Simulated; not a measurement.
# Spin waves in MnSe

MnSe, cubic, space group Fm3̄m (No. 225), a = 5.440 Å. Magnons computed with PBEsol with a Hubbard term (U − J = 4.0 eV on Mn, a chosen value on which the result depends), from exchange couplings between the atomic moments.

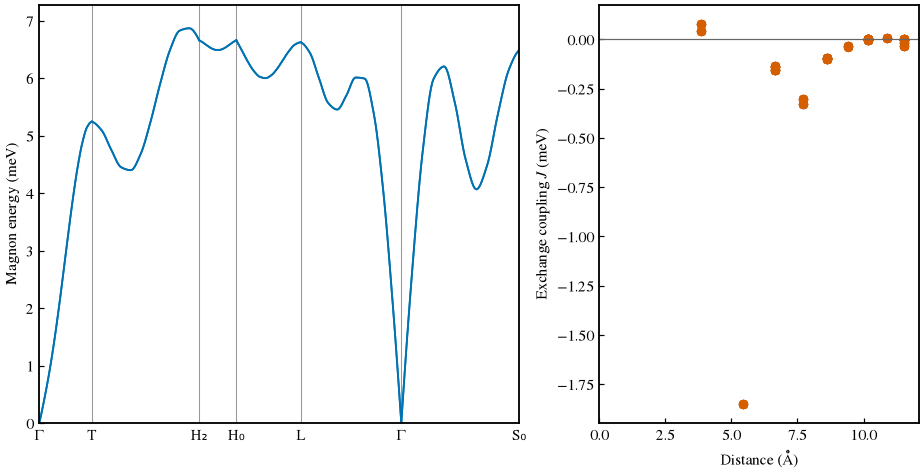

The order computed is antiferromagnetic, with moments of 4.46 μB on Mn. It is the lowest of the few orders that were tried for this material, which needn't be the order found in nature. Two branches, one for each magnetic atom of the cell and coinciding, reach up to 6.9 meV, between H₂ and T, about 9 % of the way from H₂. From Γ towards T the energy starts out roughly in proportion to the wavevector, as it should in an antiferromagnet. The right-hand panel shows the strongest couplings. The largest, −1.9 meV between Mn atoms 5.44 Å apart, favours antiparallel moments. Energies are minus the sum of J e·e′ over all pairs, each counted twice, with unit vectors e. The energy of a magnon is set by couplings divided by the moment that turns. Here that is 4.9 μB an atom, more than the 4.5 μB inside the region counted as the atom: part of the spin density lies outside it. The path runs in the Brillouin zone of the magnetic cell, which is smaller than that of the crystal. Spin–orbit coupling, which would open a small gap at Γ, is left out.

Run time: 7.5 min on 4 threads of Arm Neoverse V1, shared host (SCF, exchange couplings and bands, from a saved state, PBEsol+U, spin-polarised, MnSe, 4 atoms, k-mesh 8×8×4, cutoff 420 eV). The earlier runs whose files it reads are not counted.
